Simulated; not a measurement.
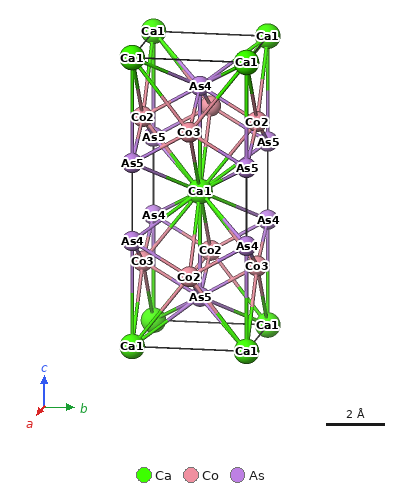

Fig. 1: The structure as given in the input (ball-and-stick view of the cell 2 times as large as that of the calculation, set on its symmetry axes, seen slightly off an axis; atoms are numbered from 1 in the order of the input).

## Single-point calculation, with input and output: CaCo2As2 (part 1 of 2)

- system: CaCo2As2 (I4/mmm, 5 atoms in the cell)
- method: DFT PBE, scalar-relativistic, plane waves, PAW, spin-polarised

The structure derives from a Materials Project entry. Figures and captions count atoms from 1; the log counts them from 0 in places.

## The program's output
```
basis.fft_grid_basis auto: the FFT boxes are laid along the combinations [[1, 0, 1], [0, 1, 1], [0, 0, 1]] of the cell's own vectors, 4.016, 4.016 and 5.860 Å long. The dense box has 27×27×40 points. Along the cell's own vectors, as sized, it would have 40×40×40, 2.19 times as many. Of the 8 symmetry operations that the crystal satisfies within crystal.symmetry.tolerance (time reversal apart; of a slab, those that keep its plane) the dense box along the cell's own vectors carries 8, and the one as laid loses 6 of those. basis.fft_grid_basis: typed keeps the cell's own vectors: state it where this run's energies or levels are differenced outside the engine with another run's, or held beside a run that keeps those vectors.
Engine: dft, x86_64-unknown-linux-gnu
Pseudopotentials: kind: paw
Pseudopotential: Ca, paw, valence charge 10, recommended cutoff 420 eV (normal), Ca.paw
Pseudopotential: Co, paw, valence charge 17, recommended cutoff 420 eV (normal), Co.paw
Pseudopotential: As, paw, valence charge 15, recommended cutoff 420 eV (normal), As.paw
Functional definition: PBE
  parameter kappa = 0.804
  parameter beta = 0.06672455060314922
  exchange = pbe_x(kappa = kappa, mu = beta*pi^2/3)
  correlation = pbe_c(beta = beta)
Crystal: 5 atoms, lattice volume = 82.665 Å³
Basis set: ecut = 420 eV, 1621 PW (Γ), FFT grids on a1+a3, a2+a3, a3, exchange–correlation on 54×54×80 points (8 copies of the dense FFT grid, shifted against one another)
Bands: 47, of which v1, the nominal top of the filled ones, is band 37 counted from 1 (36 counted from 0)
Symmetry: 8 space group operations
Space group: I-4m2 (ITA 119), of the structure as read, at distance tolerance 4.4e-5 Å
Magnetic group: BNS 139.538 (UNI 1198), of the structure as read, at distance tolerance 4.4e-5 Å
k-points: 244 of 2744 (time reversal used)
Non-local potential: Ca, projectors of the file, l = 0: 3, l = 1: 2, l = 2: 2
Non-local potential: Co, projectors of the file, l = 0: 3, l = 1: 2, l = 2: 3, l = 3: 1
Non-local potential: As, projectors of the file, l = 0: 2, l = 1: 2, l = 2: 3, l = 3: 1
PAW form: soft (Blöchl's): semilocal exchange-correlation on the pseudo side does not see the compensation charge
PAW one-centre angular grid: Ca, 110 points (default); XC on 64 Gauss nodes
PAW one-centre angular grid: Co, 590 points (default); XC on 64 Gauss nodes
PAW one-centre angular grid: As, 590 points (default); XC on 64 Gauss nodes
Initial density: superposition of atomic densities (chi_scale 0.1, normalization cell, long waves kept (reshape's long-wave potential 0.01 eV rms))
Starting moments: Σ|m| = 3 μB on 2 of 5 sites
Starting magnetic order: antiferromagnet; an inversion exchanges its spin sublattices: spin-degenerate at every k-point
Initial wavefunctions: pseudopotential atomic-orbital guess
Functional: x = pbe(κ = 0.804, μ = 0.2195149727645171), c = pbe(β = 0.06672455060314922)
iter 1 solved again at ethr=2.67e-3 eV; its pass at ethr=3.10e-3 eV (dr2=1.97e0 eV) is discarded
SCF iter   1: F=—  HF=-21784.684036 eV  |F-HF|=—  |Δ(HF+E_count)|=         —  Δρ=4.33e-2 (↑4.33e-2 ↓4.33e-2)  dr2=2.01e0  dr2_m=1.08e0  M=-0.000 μB ∫|m|=1.810 μB  β_m=0.30  ethr=2.67e-3  ⟨swp⟩=1.2  Hψ=118620  notcnv=0
preconditioner: auto → Kerker (q_TF=auto, 2.678 Å⁻¹)  [metal: Δε(μ)=0.002 eV  Ē_g=10.112 eV  σ=0.050 eV  W_gap=0.02  n_scr=32 (ndim 8)  ℏωp=24.5 eV  f_vac=0.000  D(μ)=5.48/eV (n_scr^D=60)]
spin=Collinear: Kerker preconditioning applied to the charge; magnetization (m = ρ↑ − ρ↓) channel mixes plain (no charge-response kernel on spin).
SCF iter   2: F=—  HF=-21784.466383 eV  |F-HF|=—  |Δ(HF+E_count)|=   2.18e-1  Δρ=3.53e-2 (↑3.53e-2 ↓3.53e-2)  dr2=1.11e0  dr2_m=7.63e-1  M=-0.000 μB ∫|m|=1.681 μB  β_m=0.30  ethr=2.67e-3  ⟨swp⟩=2.1  Hψ=27879  notcnv=0  defer=2
SCF iter   3: F=—  HF=-21784.196278 eV  |F-HF|=—  |Δ(HF+E_count)|=   2.70e-1  Δρ=2.49e-2 (↑2.49e-2 ↓2.49e-2)  dr2=4.89e-2  dr2_m=4.50e-1  M=0.000 μB ∫|m|=1.629 μB  β_m=0.30  ethr=1.51e-3  ⟨swp⟩=3.4  Hψ=46969  notcnv=0  defer=60
SCF iter   4: F=—  HF=-21784.215823 eV  |F-HF|=—  |Δ(HF+E_count)|=   1.95e-2  Δρ=2.25e-2 (↑2.25e-2 ↓2.25e-2)  dr2=7.18e-2  dr2_m=3.67e-1  M=-0.000 μB ∫|m|=1.503 μB  β_m=0.30  ethr=6.61e-5  ⟨swp⟩=2.0  Hψ=47434  notcnv=0  defer=1130
SCF iter   5: F=—  HF=-21784.232300 eV  |F-HF|=—  |Δ(HF+E_count)|=   1.65e-2  Δρ=1.89e-2 (↑1.89e-2 ↓1.89e-2)  dr2=1.87e-2  dr2_m=2.67e-1  M=0.000 μB ∫|m|=1.419 μB  β_m=0.30  ethr=6.61e-5  ⟨swp⟩=2.0  Hψ=39200  notcnv=0  defer=1130
SCF iter   6: F=—  HF=-21784.252118 eV  |F-HF|=—  |Δ(HF+E_count)|=   1.98e-2  Δρ=1.62e-2 (↑1.61e-2 ↓1.62e-2)  dr2=5.88e-3  dr2_m=1.96e-1  M=-0.000 μB ∫|m|=1.346 μB  β_m=0.30  ethr=2.52e-5  ⟨swp⟩=2.0  Hψ=34320  notcnv=0  defer=1130
SCF iter   7: F=—  HF=-21784.264577 eV  |F-HF|=—  |Δ(HF+E_count)|=   1.25e-2  Δρ=1.46e-2 (↑1.46e-2 ↓1.43e-2)  dr2=1.74e-3  dr2_m=1.57e-1  M=0.001 μB ∫|m|=1.265 μB  β_m=0.30  ethr=7.95e-6  ⟨swp⟩=2.0  Hψ=37008  notcnv=0  defer=1130
SCF iter   8: F=—  HF=-21784.274845 eV  |F-HF|=—  |Δ(HF+E_count)|=   1.03e-2  Δρ=1.37e-2 (↑1.22e-2 ↓1.37e-2)  dr2=1.78e-3  dr2_m=1.27e-1  M=-0.005 μB ∫|m|=1.191 μB  β_m=0.30  ethr=2.35e-6  ⟨swp⟩=2.0  Hψ=37740  notcnv=0  defer=1130
SCF iter   9: F=—  HF=-21784.282826 eV  |F-HF|=—  |Δ(HF+E_count)|=   7.98e-3  Δρ=1.18e-2 (↑1.18e-2 ↓1.14e-2)  dr2=9.26e-4  dr2_m=1.02e-1  M=-0.000 μB ∫|m|=1.124 μB  β_m=0.30  ethr=2.35e-6  ⟨swp⟩=2.0  Hψ=25734  notcnv=0  defer=1130
SCF iter  10: F=—  HF=-21784.289256 eV  |F-HF|=—  |Δ(HF+E_count)|=   6.43e-3  Δρ=1.04e-2 (↑1.04e-2 ↓1.04e-2)  dr2=5.70e-4  dr2_m=8.22e-2  M=-0.001 μB ∫|m|=1.064 μB  β_m=0.30  ethr=1.25e-6  ⟨swp⟩=2.0  Hψ=36983  notcnv=0  defer=1122
Mixer restart at iter 10: flushing history
spin-set hold released at iteration 10 (site moments contracting): the magnetisation degrees of freedom join the quasi-Newton model from the next iteration; the mixer history was flushed
SCF iter  11: F=—  HF=-21784.294339 eV  |F-HF|=—  |Δ(HF+E_count)|=   5.08e-3  Δρ=9.41e-3 (↑9.32e-3 ↓9.41e-3)  dr2=2.32e-4  dr2_m=6.64e-2  M=-0.002 μB ∫|m|=1.009 μB  β_m=0.26  ethr=7.70e-7  ⟨swp⟩=2.3  Hψ=32190  notcnv=0  defer=1122
SCF iter  12: F=—  HF=-21784.308165 eV  |F-HF|=—  |Δ(HF+E_count)|=   1.38e-2  Δρ=7.63e-3 (↑7.63e-3 ↓5.03e-3)  dr2=9.84e-3  dr2_m=2.89e-2  M=0.002 μB ∫|m|=0.815 μB  β_m=0.43  ethr=3.13e-7  ⟨swp⟩=2.9  Hψ=46256  notcnv=0  defer=1122
SCF iter  13: F=—  HF=-21784.317995 eV  |F-HF|=—  |Δ(HF+E_count)|=   9.83e-3  Δρ=3.38e-3 (↑1.87e-3 ↓3.38e-3)  dr2=1.60e-2  dr2_m=1.15e-3  M=-0.009 μB ∫|m|=0.493 μB  β_m=0.41  ethr=3.13e-7  ⟨swp⟩=3.0  Hψ=50115  notcnv=0  defer=1098
SCF iter  14: F=—  HF=-21784.318740 eV  |F-HF|=—  |Δ(HF+E_count)|=   7.45e-4  Δρ=2.43e-3 (↑2.43e-3 ↓1.96e-3)  dr2=1.07e-2  dr2_m=5.07e-4  M=-0.002 μB ∫|m|=0.448 μB  β_m=0.34  ethr=3.13e-7  ⟨swp⟩=2.2  Hψ=42891  notcnv=0  defer=1090
SCF iter  15: F=—  HF=-21784.318386 eV  |F-HF|=—  |Δ(HF+E_count)|=   3.54e-4  Δρ=1.00e-3 (↑1.00e-3 ↓8.76e-4)  dr2=6.61e-4  dr2_m=4.44e-4  M=-0.005 μB ∫|m|=0.438 μB  β_m=0.67  ethr=3.13e-7  ⟨swp⟩=2.0  Hψ=40173  notcnv=0  defer=1090
SCF iter  16: F=—  HF=-21784.319414 eV  |F-HF|=—  |Δ(HF+E_count)|=   1.03e-3  Δρ=5.17e-4 (↑3.25e-4 ↓5.17e-4)  dr2=4.66e-5  dr2_m=1.25e-4  M=-0.014 μB ∫|m|=0.355 μB  β_m=0.84  ethr=3.13e-7  ⟨swp⟩=2.1  Hψ=40426  notcnv=0  defer=1090
SCF iter  17: F=—  HF=-21784.319643 eV  |F-HF|=—  |Δ(HF+E_count)|=   2.29e-4  Δρ=1.13e-3 (↑2.59e-4 ↓1.13e-3)  dr2=7.02e-4  dr2_m=3.01e-4  M=-0.032 μB ∫|m|=0.329 μB  β_m=0.92  ethr=6.29e-8  ⟨swp⟩=2.0  Hψ=40492  notcnv=0  defer=1090  recentre
SCF iter  18: F=—  HF=-21784.319624 eV  |F-HF|=—  |Δ(HF+E_count)|=   1.88e-5  Δρ=1.07e-3 (↑4.44e-4 ↓1.07e-3)  dr2=4.23e-4  dr2_m=3.89e-4  M=-0.037 μB ∫|m|=0.332 μB  β_m=0.96  ethr=6.29e-8  ⟨swp⟩=2.0  Hψ=25609  notcnv=0  defer=1090
SCF iter  19: F=—  HF=-21784.319659 eV  |F-HF|=—  |Δ(HF+E_count)|=   3.44e-5  Δρ=9.69e-4 (↑4.86e-4 ↓9.69e-4)  dr2=3.36e-4  dr2_m=3.50e-4  M=-0.035 μB ∫|m|=0.306 μB  β_m=0.98  ethr=6.29e-8  ⟨swp⟩=2.0  Hψ=40098  notcnv=0  defer=1090
SCF iter  20: F=—  HF=-21784.319616 eV  |F-HF|=—  |Δ(HF+E_count)|=   4.30e-5  Δρ=6.12e-4 (↑6.12e-4 ↓3.55e-4)  dr2=1.93e-4  dr2_m=1.34e-4  M=-0.021 μB ∫|m|=0.293 μB  β_m=0.99  ethr=6.29e-8  ⟨swp⟩=2.0  Hψ=40226  notcnv=0  defer=1090
SCF iter  21: F=—  HF=-21784.319575 eV  |F-HF|=—  |Δ(HF+E_count)|=   4.09e-5  Δρ=6.80e-5 (↑5.78e-5 ↓6.80e-5)  dr2=4.89e-6  dr2_m=1.31e-6  M=0.000 μB ∫|m|=0.288 μB  β_m=0.99  ethr=6.29e-8  ⟨swp⟩=2.0  Hψ=34838  notcnv=0  defer=1090
SCF iter  22: F=—  HF=-21784.319572 eV  |F-HF|=—  |Δ(HF+E_count)|=   2.62e-6  Δρ=5.51e-5 (↑5.51e-5 ↓4.28e-5)  dr2=1.15e-6  dr2_m=1.01e-6  M=-0.002 μB ∫|m|=0.296 μB  β_m=0.85  ethr=6.60e-9  ⟨swp⟩=2.0  Hψ=37926  notcnv=0  defer=1090
SCF iter  23: F=—  HF=-21784.319572 eV  |F-HF|=—  |Δ(HF+E_count)|=   2.33e-7  Δρ=4.09e-5 (↑3.03e-5 ↓4.09e-5)  dr2=4.54e-7  dr2_m=8.57e-7  M=-0.002 μB ∫|m|=0.297 μB  β_m=0.92  ethr=1.55e-9  ⟨swp⟩=2.4  Hψ=38598  notcnv=0  defer=1090
SCF iter  24: F=—  HF=-21784.319572 eV  |F-HF|=—  |Δ(HF+E_count)|=  3.78e-10  Δρ=3.43e-5 (↑9.42e-6 ↓3.43e-5)  dr2=4.40e-7  dr2_m=3.43e-7  M=-0.001 μB ∫|m|=0.298 μB  β_m=0.96  ethr=6.14e-10  ⟨swp⟩=2.0  Hψ=26416  notcnv=0  defer=1090
SCF iter  25: F=—  HF=-21784.319572 eV  |F-HF|=—  |Δ(HF+E_count)|=   1.29e-8  Δρ=3.21e-5 (↑2.34e-5 ↓3.21e-5)  dr2=1.53e-6  dr2_m=1.80e-7  M=-0.001 μB ∫|m|=0.299 μB  β_m=0.98  ethr=5.94e-10  ⟨swp⟩=1.9  Hψ=24746  notcnv=0  defer=1090
SCF iter  26: F=—  HF=-21784.319572 eV  |F-HF|=—  |Δ(HF+E_count)|=   3.39e-8  Δρ=2.26e-5 (↑5.57e-6 ↓2.26e-5)  dr2=4.04e-7  dr2_m=8.50e-8  M=0.001 μB ∫|m|=0.299 μB  β_m=0.98  ethr=5.94e-10  ⟨swp⟩=2.0  Hψ=26941  notcnv=0  defer=1090
iter 27 did not close the SCF: its close was put off for a magnetic moment that had not settled (scf_convergence_deferred on its scf_iter line)
SCF iter  27: F=-21784.319572 eV  HF=-21784.319572 eV  |F-HF|=2.03e-8  |Δ(HF+E_count)|=   4.62e-8  Δρ=4.75e-6 (↑4.75e-6 ↓1.69e-6)  dr2=2.27e-8  dr2_m=3.27e-9  M=-0.000 μB ∫|m|=0.299 μB  β_m=0.55  ethr=1.35e-10  ⟨swp⟩=8.1  Hψ=92018  notcnv=0
iter 28 did not close the SCF: its close was put off for a magnetic moment that had not settled (scf_convergence_deferred on its scf_iter line)
SCF iter  28: F=-21784.319572 eV  HF=-21784.319572 eV  |F-HF|=6.98e-10  |Δ(HF+E_count)|=  9.68e-10  Δρ=3.33e-6 (↑3.33e-6 ↓2.14e-6)  dr2=1.71e-9  dr2_m=5.50e-9  M=-0.000 μB ∫|m|=0.299 μB  β_m=0.77  ethr=3.06e-11  ⟨swp⟩=2.0  Hψ=61122  notcnv=0
iter 29 did not close the SCF: its close was put off for a magnetic moment that had not settled (scf_convergence_deferred on its scf_iter line)
SCF iter  29: F=-21784.319572 eV  HF=-21784.319572 eV  |F-HF|=2.22e-10  |Δ(HF+E_count)|=   1.55e-9  Δρ=4.80e-6 (↑4.22e-6 ↓4.80e-6)  dr2=3.01e-9  dr2_m=1.47e-8  M=-0.000 μB ∫|m|=0.299 μB  β_m=0.77  ethr=2.31e-12  ⟨swp⟩=1.0  Hψ=48941  notcnv=0
iter 30 did not close the SCF: its close was put off for a magnetic moment that had not settled (scf_convergence_deferred on its scf_iter line)
SCF iter  30: F=-21784.319572 eV  HF=-21784.319572 eV  |F-HF|=1.37e-9  |Δ(HF+E_count)|=   2.37e-9  Δρ=1.64e-6 (↑3.22e-7 ↓1.64e-6)  dr2=1.74e-9  dr2_m=4.94e-10  M=-0.000 μB ∫|m|=0.299 μB  β_m=0.89  ethr=2.31e-12  ⟨swp⟩=1.0  Hψ=51080  notcnv=0
SCF iter  31: F=-21784.319572 eV  HF=-21784.319572 eV  |F-HF|=1.53e-10  |Δ(HF+E_count)|=  2.00e-10  Δρ=3.61e-7 (↑2.02e-7 ↓3.61e-7)  dr2=1.73e-10  dr2_m=5.07e-12  M=-0.000 μB ∫|m|=0.299 μB  ethr=2.31e-12  ⟨swp⟩=1.0  Hψ=47495  notcnv=0
The SCF converged. Along the directions that its mixing steps explored, a Ritz value of the dielectric operator 1 − χ₀K read negative at each of the last 4 readings (its real part and the size of its imaginary part sum to between -0.96 and -0.93).
SCF 1 converged in 31 iterations: F = -21784.319572 eV  dr2 = 1.73e-10
  greatest PAW one-centre occupation: 1.001 electrons in one spin orbital (limit 2), on the Co atom at site 2 (counted from 0), in its partial waves of l = 1
```

Time and hardware: the PBE single point behind this (5 atoms in its input) took 63 s of wall time on 4 threads of Intel Xeon 6975P-C (Granite Rapids), with a peak memory of 1.4 GiB. Command: `dft run input.yaml --threads 4 --pin off --max-ram 10240MiB --backend cpu --events-out ev --progress --plain --runs-dir out`. The host was shared with other jobs. The program was a development build.
